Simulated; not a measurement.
# Dielectric function of BeTe

BeTe, cubic, space group F4̄3m (No. 216), with a = 5.540 Å. The response was computed with PBE and spin–orbit coupling, from independent transitions between the bands, on a mesh of 8 × 8 × 8 k-points, with Gaussian lines of 0.25 eV full width.

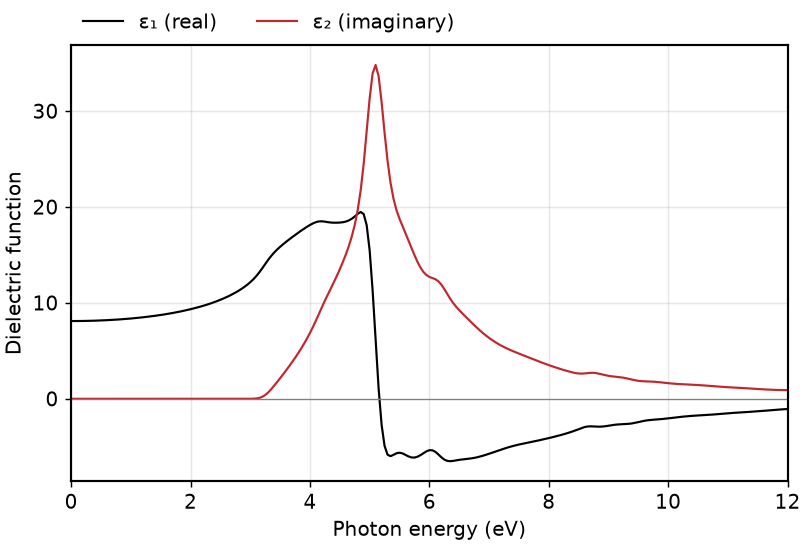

With the ions held still, the dielectric constant at zero frequency is 8.11; its root, 2.85, is the refractive index between the lattice vibrations and the gap. ε₂ is largest at 5.1 eV, where it reaches 34.8. ε₁ turns negative at 5.2 eV. The smallest vertical gap on the mesh is 3.25 eV.

Small bumps, above all near the onset, can be left over from the k-mesh. The attraction between electron and hole is left out; it would move strength to lower energies. Local fields are left out too. The smallest gap of all, 1.63 eV on the mesh, is indirect; the weak absorption that sets in there needs phonons and is missing here. PBE as a rule gives too small gaps, so direct absorption probably starts at a higher energy in the real crystal.

Run time: 17 s on 4 threads of AMD EPYC 9R14 (Zen 4), shared host (SCF and optical response, PBE, spin-orbit, BeTe, 2 atoms, k-mesh 7×7×7, cutoff 420 eV, dense mesh 8×8×8).
